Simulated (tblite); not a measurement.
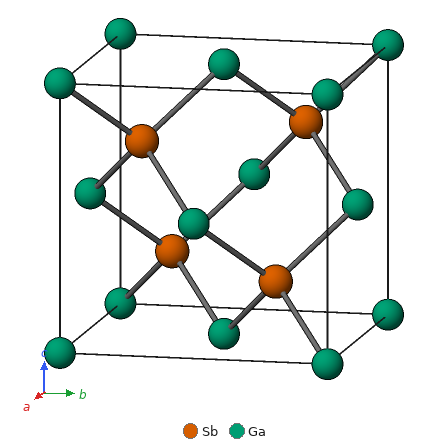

System: GaSb, space group F-43m (No. 216). The picture shows the conventional cell.

Input file:
```
import json
import numpy as np
from ase import Atoms
from ase.units import Bohr, Hartree, GPa, kB
from tblite.interface import Calculator

atoms = Atoms(['Sb', 'Ga'],
    cell=[[0.0000000000, 3.0590000000, 3.0590000000],
     [3.0590000000, 0.0000000000, 3.0590000000],
     [3.0590000000, 3.0590000000, 0.0000000000]],
    scaled_positions=[[0.7500000000, 0.7500000000, 0.7500000000],
     [0.0000000000, 0.0000000000, 0.0000000000]],
    pbc=True)
n = len(atoms)
atoms = atoms.repeat((4, 4, 4))
calc = Calculator("GFN1-xTB", atoms.numbers, atoms.positions / Bohr, charge=0, uhf=0,
                  lattice=atoms.cell[:] / Bohr, periodic=atoms.pbc)
calc.set("accuracy", 1.0)
calc.set("temperature", 580.2 * kB / Hartree)
calc.set("max-iter", 150)
res = calc.singlepoint()
energy = res.get("energy") * Hartree
forces = -res.get("gradient") * Hartree / Bohr
stress = res.get("virial") * Hartree / atoms.get_volume() / GPa
levels, occ = np.atleast_2d(res.get("orbital-energies")) * Hartree, np.atleast_2d(res.get("orbital-occupations"))
print(f"energy per atom {energy / len(atoms):.6f} eV, pressure {-np.trace(stress) / 3:.3f} GPa")
for s, f, c in zip(atoms.symbols[:n], forces, res.get("charges")):
    print(f"{s:2s} force {f[0]:10.5f} {f[1]:10.5f} {f[2]:10.5f} eV/A  charge {c:8.4f}")
json.dump(dict(energy=energy, forces=forces.tolist(), stress=stress.tolist(), charges=res.get("charges").tolist(),
               levels=levels.tolist(), occupations=occ.tolist()), open("results.json", "w"))
```

Command:
```bash
python run.py
```

Computed with tblite 0.8.0: tight-binding or semiempirical theory, no spin polarisation; energies at scaled volumes of the given cell, shape and fractions fixed, counted from the fit's minimum, third-order Birch-Murnaghan fit. Level: GFN1-xTB.

```
         setting                                   value
          k mesh                                   1×1×1
     occupations                             Fermi–Dirac
  smearing width                                 0.05 eV
      potentials  the method's own minimal valence basis
program settings                         supercell 4,4,4
```

Describe the result: the energy against volume. The volume takes the values 26.91, 27.48, 28.05, 28.62, 29.20, 29.77, 30.34 Å³/atom.

A third-order Birch–Murnaghan fit gives V0 = 29.44 Å³/atom, B0 = 57.7 GPa and B′ = 5.9. The energy is 48.07 meV/atom at volume 26.91 Å³/atom and 4.69 meV/atom at 30.34 Å³/atom; the lowest computed point is at volume 29.20 Å³/atom (0.37 meV/atom), and no other minimum shows.

| volume (Å³/atom) | energy (meV/atom) |
| --- | --- |
| 26.91 | 48.07 |
| 27.48 | 27.41 |
| 28.05 | 13.08 |
| 28.62 | 4.30 |
| 29.20 | 0.37 |
| 29.77 | 0.64 |
| 30.34 | 4.69 |

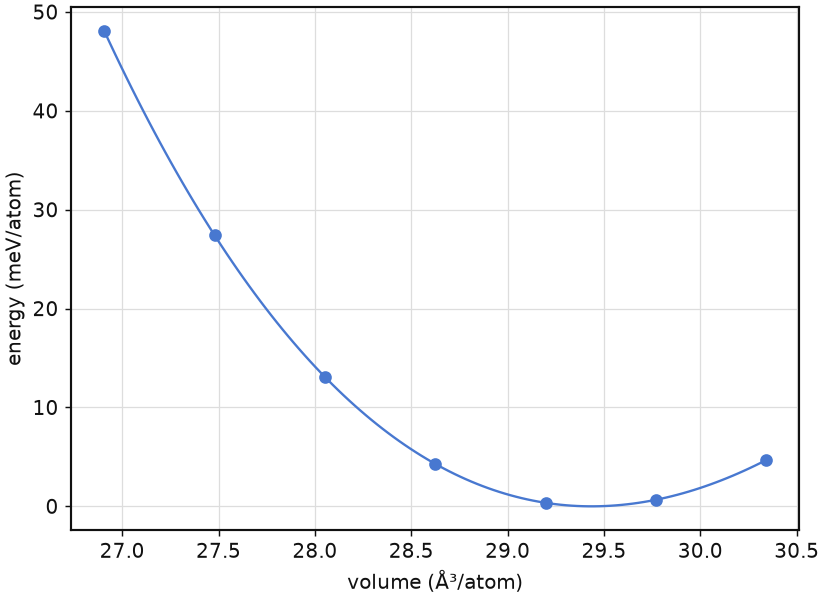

Caveats: gamma point supercell.

Cost: 8 timed runs behind this needed 17 s to 2.1 min of wall time each (median 18 s), on one thread of Arm Neoverse V1. The hosts were shared, so the times are rough.
